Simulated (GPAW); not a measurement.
# The S K absorption edge of BaS₃

BaS₃ in the tetragonal space group P4̄2₁m, with a = 6.952 Å and c = 4.216 Å. The nearest neighbour of the absorbing S atom is S at 2.07 Å. GPAW gave the spectrum, with LDA and dipole transitions into the empty bands. One of the 16 atoms of the repeated cell carries a full core hole. The lines are broadened by a Gaussian of 0.9 eV full width that widens to 3.5 eV at 25 eV.

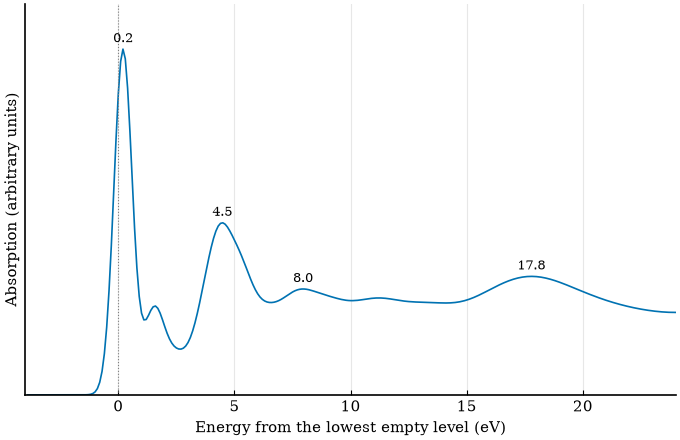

Since the electron starts in a 1s level, only empty states of p character at the S atom show. The curve peaks 0.2 eV above the lowest empty level; further maxima stand at 1.6 eV, 4.5 eV, 8.0 eV and 17.8 eV. Half of the greatest height is reached at −0.3 eV. This is one of two inequivalent S sites, and a measured spectrum would be the sum over all. The run says nothing on whether this crystal structure is the stable one.

Values given without a source come from calculations.

What the underlying runs cost (GPAW, LDA, BaS3, cutoff 430 eV), all on 4 MPI ranks of Arm Neoverse V2, shared host:

| run | atoms | k-mesh | spectrum's k-mesh | empty bands | core hole | wall time |
| --- | --- | --- | --- | --- | --- | --- |
| SCF | 8 | 4×4×6 | – | – | – | 38 s |
| core-level spectrum | 16 | 3×3×3 | 4×4×4 | 244 | FCH | 16 min |
